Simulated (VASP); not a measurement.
# A few sheets of MgI2 in VASP

Aim: model a few sheets of MgI2 by a slab and find how far its highest filled level lies below the vacuum.

Main program and level: VASP 6.6.1; PBE with D3(BJ); plane waves and PAW (I, Mg).

## (1) Starting point

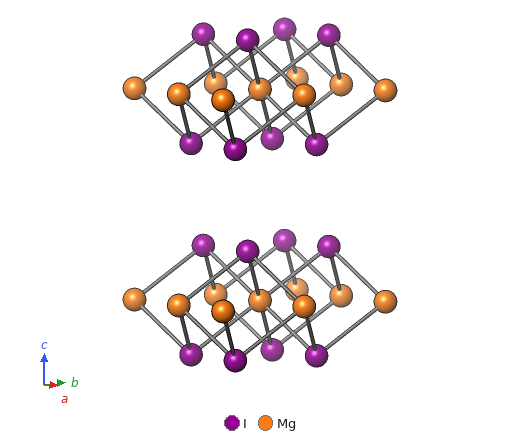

The cell as given, from the side, with the c axis up (iodine purple, magnesium orange). 2×2×1 cells are drawn. Some periodic images of atoms are drawn too.

The cell holds 6 atoms: 4 I and 2 Mg. Its edges and angles: a = 4.140 Å, b = 4.140 Å, c = 25.320 Å, α = 90.0°, β = 90.0°, γ = 120.0°. It derives from MgI2. a few sheets cut from a layered arrangement of the crystal. Vacuum lies along c.

As a file:

```
I Mg
1.0
     4.14000    0.00000    0.00000
    -2.07000    3.58535    0.00000
     0.00000    0.00000   25.32000
I Mg
4 2
Direct
  0.33333 0.66667 0.70379
  0.66667 0.33333 0.56793
  0.33333 0.66667 0.43207
  0.66667 0.33333 0.29621
  0.00000 0.00000 0.63586
  0.00000 0.00000 0.36414
```

## (2) Relaxing the slab

All atoms relax at the fixed cell.

The input, INCAR:

```
SYSTEM = MgI2
PREC = Normal
ENCUT = 300
EDIFF = 1E-05
NELM = 120
ISMEAR = 0
SIGMA = 0.05
LREAL = .FALSE.
ALGO = Fast
GGA = PE
IVDW = 12
NBANDS = 22
LORBIT = 11
LWAVE = .FALSE.
LCHARG = .FALSE.
KPAR = 2
IBRION = 2
NSW = 40
ISIF = 2
EDIFFG = -0.03
POTIM = 0.4
MAXMIX = 40
IDIPOL = 3
LDIPOL = .TRUE.
DIPOL = 0.5 0.5 0.5
```

The input, POSCAR:

```
MgI2
1.0
    4.1400000000      0.0000000000      0.0000000000
   -2.0700000000      3.5853451720      0.0000000000
    0.0000000000      0.0000000000     25.3200000000
I Mg
4 2
Direct
    0.3333333330      0.6666666670      0.7037914690
    0.6666666670      0.3333333330      0.5679304900
    0.3333333330      0.6666666670      0.4320695100
    0.6666666670      0.3333333330      0.2962085310
    0.0000000000      0.0000000000      0.6358609790
    0.0000000000      0.0000000000      0.3641390210
```

The input, KPOINTS:

```
Automatic mesh
0
Gamma
9 9 1
0 0 0
```

Potentials, in the order of the species: I and Mg (PBE family, release 64).

Launch:

```sh
$ mpirun -np 2 vasp_std
```

Log:

```text
[banner, memory and clock lines left out]
running    2 mpi-ranks, on    1 nodes
 distrk:  each k-point on    1 cores,    2 groups
 distr:  one band on    1 cores,    1 groups

 POSCAR found type information on POSCAR I Mg
 POSCAR found :  2 types and       6 ions
 LDA part: xc-table for (Slater+PW92), standard interpolation
 POSCAR, INCAR and KPOINTS ok, starting setup
 FFT: planning ... GRIDC
 FFT: planning ... GRID_SOFT
 FFT: planning ... GRID
 WAVECAR not read
 entering main loop
       N       E                     dE             d eps       ncg     rms          rms(c)
DAV:   1     0.179853267816E+03    0.17985E+03   -0.77702E+03   528   0.693E+02
DAV:   2     0.716330462941E+01   -0.17269E+03   -0.16364E+03   792   0.151E+02
DAV:   3    -0.148286771548E+02   -0.21992E+02   -0.21870E+02   642   0.600E+01
DAV:   4    -0.157172131459E+02   -0.88854E+00   -0.88778E+00   762   0.152E+01
DAV:   5    -0.157291608196E+02   -0.11948E-01   -0.11946E-01   636   0.206E+00    0.556E+00
RMM:   6    -0.154549882700E+02    0.27417E+00   -0.32849E-01   528   0.216E+00    0.359E+00
RMM:   7    -0.154176974058E+02    0.37291E-01   -0.57499E-01   528   0.288E+00    0.795E-01
RMM:   8    -0.154007180126E+02    0.16979E-01   -0.63580E-02   528   0.114E+00    0.220E-01
RMM:   9    -0.154010135478E+02   -0.29554E-03   -0.32534E-03   551   0.349E-01    0.984E-02
RMM:  10    -0.154010970204E+02   -0.83473E-04   -0.79253E-04   596   0.152E-01    0.562E-02
RMM:  11    -0.154011456550E+02   -0.48635E-04   -0.14998E-04   486   0.627E-02    0.544E-02
RMM:  12    -0.154011424565E+02    0.31984E-05   -0.52725E-05   469   0.356E-02
   1 F= -.17023294E+02 E0= -.17023294E+02  d E =-.170233E+02
 curvature:   0.00 expect dE= 0.000E+00 dE for cont linesearch  0.000E+00
 trial: gam= 0.00000 g(F)=  0.811E-02 g(S)=  0.000E+00 ort = 0.000E+00 (trialstep = 0.100E+01)
 search vector abs. value=  0.811E-02
 bond charge predicted
       N       E                     dE             d eps       ncg     rms          rms(c)
DAV:   1    -0.154062108253E+02   -0.50652E-02   -0.23986E-01   654   0.216E+00    0.250E-01
RMM:   2    -0.154070342527E+02   -0.82343E-03   -0.89816E-03   528   0.515E-01    0.258E-01
RMM:   3    -0.154070995156E+02   -0.65263E-04   -0.12643E-03   528   0.205E-01    0.738E-02
RMM:   4    -0.154071126899E+02   -0.13174E-04   -0.17136E-04   529   0.917E-02    0.465E-02
RMM:   5    -0.154071165947E+02   -0.39048E-05   -0.87604E-05   505   0.530E-02
   2 F= -.17030735E+02 E0= -.17030735E+02  d E =-.744061E-02
[...]
3 F= -.17043332E+02 E0= -.17043332E+02  d E =-.200374E-01
 curvature:  -2.49 expect dE=-0.102E-02 dE for cont linesearch -0.897E-03
 ZBRENT: extrapolating
 opt :   5.0274  next Energy=   -17.044210 (dE=-0.209E-01)
 bond charge predicted
       N       E                     dE             d eps       ncg     rms          rms(c)
DAV:   1    -0.154137597817E+02    0.16075E-02   -0.25174E-01   636   0.221E+00    0.242E-01
RMM:   2    -0.154146274830E+02   -0.86770E-03   -0.96601E-03   528   0.527E-01    0.452E-02
RMM:   3    -0.154147151542E+02   -0.87671E-04   -0.93158E-04   528   0.203E-01    0.310E-02
RMM:   4    -0.154147524223E+02   -0.37268E-04   -0.21287E-04   546   0.996E-02    0.357E-02
RMM:   5    -0.154147702485E+02   -0.17826E-04   -0.46434E-05   468   0.484E-02    0.179E-02
RMM:   6    -0.154147735856E+02   -0.33371E-05   -0.10900E-05   338   0.239E-02
   4 F= -.17044214E+02 E0= -.17044214E+02  d E =-.209193E-01
 curvature:  -2.44 expect dE=-0.175E-03 dE for cont linesearch -0.135E-05
 trial: gam= 0.01714 g(F)=  0.719E-04 g(S)=  0.000E+00 ort =-0.671E-04 (trialstep = 0.181E+01)
 search vector abs. value=  0.720E-04
 reached required accuracy - stopping structural energy minimisation
```

Wall time 15 s (2 MPI ranks of Intel Xeon 6975P-C (Granite Rapids), shared host); peak memory 0.41 GiB; 29 s of CPU time.

Lines that name or quote the potential files are left out of all logs, and their timing lines are given in words.

Parts of OUTCAR (step 2):

```text
ion  position               nearest neighbor table
   1  0.333  0.667  0.704-   5 2.94   5 2.94   5 2.94
   2  0.667  0.333  0.568-   5 2.94   5 2.94   5 2.94
   3  0.333  0.667  0.432-   6 2.94   6 2.94   6 2.94
   4  0.667  0.333  0.296-   6 2.94   6 2.94   6 2.94
   5  0.000  0.000  0.636-   2 2.94   2 2.94   2 2.94   1 2.94   1 2.94   1 2.94
   6  0.000  0.000  0.364-   3 2.94   3 2.94   3 2.94   4 2.94   4 2.94   4 2.94

  LATTYP: Found a hexagonal cell.
 ALAT       =     4.1400000000
 C/A-ratio  =     6.1159420290

 Subroutine GETGRP returns: Found 12 space group operations
 (whereof 12 operations were pure point group operations)

The static configuration has the point symmetry D_3d.

 Found     12 irreducible k-points:

   k-points           NKPTS =     12   k-points in BZ     NKDIM =     12   number of bands    NBANDS=     22

   dimension x,y,z NGX =    18 NGY =   18 NGZ =  108
   dimension x,y,z NGXF=    36 NGYF=   36 NGZF=  216

   ENCUT  =  300.0 eV  22.05 Ry    4.70 a.u.   5.85  5.85 35.76*2*pi/ulx,y,z

   NELECT =      32.0000    total number of electrons

 k-points in reciprocal lattice and weights: Automatic mesh
   0.00000000  0.00000000  0.00000000       0.012
   0.11111111  0.00000000  0.00000000       0.074
   0.22222222  0.00000000  0.00000000       0.074
   0.33333333  0.00000000  0.00000000       0.074
   0.44444444  0.00000000  0.00000000       0.074
   0.11111111  0.11111111  0.00000000       0.074
   0.22222222  0.11111111  0.00000000       0.148
   0.33333333  0.11111111  0.00000000       0.148
   0.44444444  0.11111111  0.00000000       0.074
   0.22222222  0.22222222  0.00000000       0.074
   0.33333333  0.22222222  0.00000000       0.148
   0.33333333  0.33333333  0.00000000       0.025

 Edisp (eV)   -1.62797

 dipolmoment           0.000000      0.000000      0.000000 electrons x Angstroem

 average (electrostatic) potential at core
       1 -96.2280       2 -96.2672       3 -96.2672       4 -96.2280       5 -42.7215
       6 -42.7215

 E-fermi :  -1.3929

 k-point     1 :       0.0000    0.0000    0.0000
  band No.  band energies     occupation
    ...
     12      -1.9430      2.00000
     13      -1.7087      2.00000
     14      -1.7087      2.00000
     15      -1.6669      2.00000
     16      -1.6669      2.00000
     17       2.2645      0.00000
     18       2.7440      0.00000
     19       3.2277      0.00000
     20       3.2676      0.00000
     21       4.3122      0.00000
    ...

 k-point     2 :       0.1111    0.0000    0.0000
  band No.  band energies     occupation
    ...
     12      -2.0897      2.00000
     13      -2.0790      2.00000
     14      -1.8808      2.00000
     15      -1.7508      2.00000
     16      -1.6919      2.00000
     17       2.7229      0.00000
     18       3.0430      0.00000
     19       3.6926      0.00000
     20       3.7420      0.00000
     21       4.2964      0.00000
    ...

 k-point     3 :       0.2222    0.0000    0.0000
  band No.  band energies     occupation
    ...
     12      -2.3815      2.00000
     13      -2.3762      2.00000
     14      -1.9759      2.00000
     15      -1.8990      2.00000
     16      -1.8136      2.00000
     17       2.8657      0.00000
     18       3.0622      0.00000
     19       3.7858      0.00000
     20       3.9723      0.00000
     21       4.5428      0.00000
    ...

 Edisp (eV)   -1.62944

  Total      -0.27631    -0.27631    -0.11243    -0.00000     0.00000     0.00000
  in kB      -1.17791    -1.17791    -0.47927    -0.00000     0.00000     0.00000
  external pressure =       -0.95 kB  Pullay stress =        0.00 kB

  energy-cutoff  :      300.00
  volume of cell :      375.83
      direct lattice vectors                 reciprocal lattice vectors
     4.140000000  0.000000000  0.000000000     0.241545894  0.139456587  0.000000000
    -2.070000000  3.585345172  0.000000000     0.000000000  0.278913173  0.000000000
     0.000000000  0.000000000 25.320000000     0.000000000  0.000000000  0.039494471

 POSITION                                       TOTAL-FORCE (eV/Angst)
 -----------------------------------------------------------------------------------
     -0.00000      2.39023     17.77828        -0.000000     -0.000000     -0.016270
      2.07000      1.19512     14.42701         0.000000      0.000000     -0.017138
     -0.00000      2.39023     10.89299         0.000000     -0.000000      0.017138
      2.07000      1.19512      7.54172         0.000000      0.000000      0.016270
      0.00000      0.00000     16.09784        -0.000000     -0.000000      0.019310
     -2.07000      3.58535      9.22216        -0.000000      0.000000     -0.019310
 -----------------------------------------------------------------------------------
    total drift:                                0.000000     -0.000000     -0.000000

  FREE ENERGIE OF THE ION-ELECTRON SYSTEM (eV)
  ---------------------------------------------------
  free  energy   TOTEN  =       -17.0442136748 eV

  energy  without entropy=      -17.0442136748  energy(sigma->0) =      -17.04421367

 reached required accuracy - stopping structural energy minimisation

 vacuum level on the upper side and lower side of the slab         4.659         4.659

 total charge
# of ion       s       p       d       tot
------------------------------------------
    1        1.506   2.826   0.012   4.343
    2        1.507   2.826   0.013   4.346
    3        1.507   2.826   0.013   4.346
    4        1.506   2.826   0.012   4.343
    5        0.139   0.113   0.028   0.280
    6        0.139   0.113   0.028   0.280
--------------------------------------------------
tot          6.303  11.529   0.106  17.938

[... 3 further parts left out ...]
```

The gap is read on the k-mesh alone, so it is an upper bound where the band edges lie off the mesh. The run keeps the 12 symmetry operations of its start, so it cannot find a distortion of lower symmetry.

Step by step:

| step | energy less that of the first step (eV) | largest force (eV/Å) |
| --- | --- | --- |
| 1 | 0.0000 | 0.2423 |
| 2 | -0.0074 | 0.1975 |
| 3 | -0.0200 | 0.0605 |
| 4 | -0.0209 | 0.0193 |

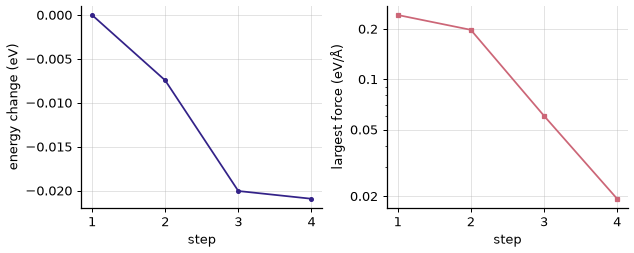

Energy and largest force along the relaxation.

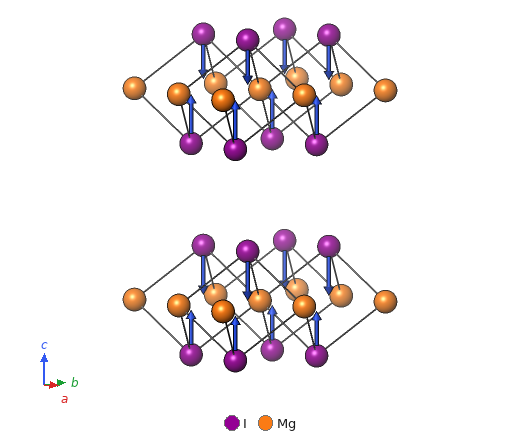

Displacements in the relaxation, exaggerated; the longest in the cell stands for 0.05 Å. 2×2×1 cells are drawn. Some periodic images of atoms are drawn too.

The atoms that moved most (Å):

| atom | dx | dy | dz | length |
| --- | --- | --- | --- | --- |
| I2 | 0.000 | 0.000 | 0.047 | 0.047 |
| I3 | 0.000 | 0.000 | -0.047 | 0.047 |
| I4 | 0.000 | 0.000 | 0.042 | 0.042 |
| I1 | 0.000 | 0.000 | -0.042 | 0.042 |

Final coordinates:

```xyz
6
Lattice="4.1400 0.0000 0.0000 -2.0700 3.5853 0.0000 0.0000 0.0000 25.3200" Properties=species:S:1:pos:R:3
I     0.0000    2.3902   17.7783
I     2.0700    1.1951   14.4270
I     0.0000    2.3902   10.8930
I     2.0700    1.1951    7.5417
Mg    0.0000    0.0000   16.0978
Mg    0.0000    0.0000    9.2222
```

Numbers from this step:

- electronic cycles: 30
- electrons: 32
- free energy (TOTEN): -17.04 eV
- Fermi energy: -1.393 eV
- metallic: no
- dipole moment: 0, 0, 0 e·Å
- gap on the k-mesh: 3.631 eV
- least direct gap on the k-mesh: 3.931 eV

The run ended after 4 ionic steps, 0.021 eV below its first step, once the forces on the free atoms met EDIFFG = -0.03.

(Continued in part 2 of 2.)

[Lines on the potential files, build, host, timing and source positions are cut from VASP's logs without a mark.]

[Logs are printed without paths, hosts, clocks, repeated set-up lines and the standing remarks that a program may print on its own settings, such as how far it seeks lower states.]

[Hosts, paths, dates, database ids (printed as entryN), source tags and the programs' standing remarks are cut or masked in the printed files.]

[Runs that stopped without an error message from VASP are left out.]

[In band tables of VASP the shares of atoms and orbitals are scaled to a sum of 1 inside the atoms' spheres.]
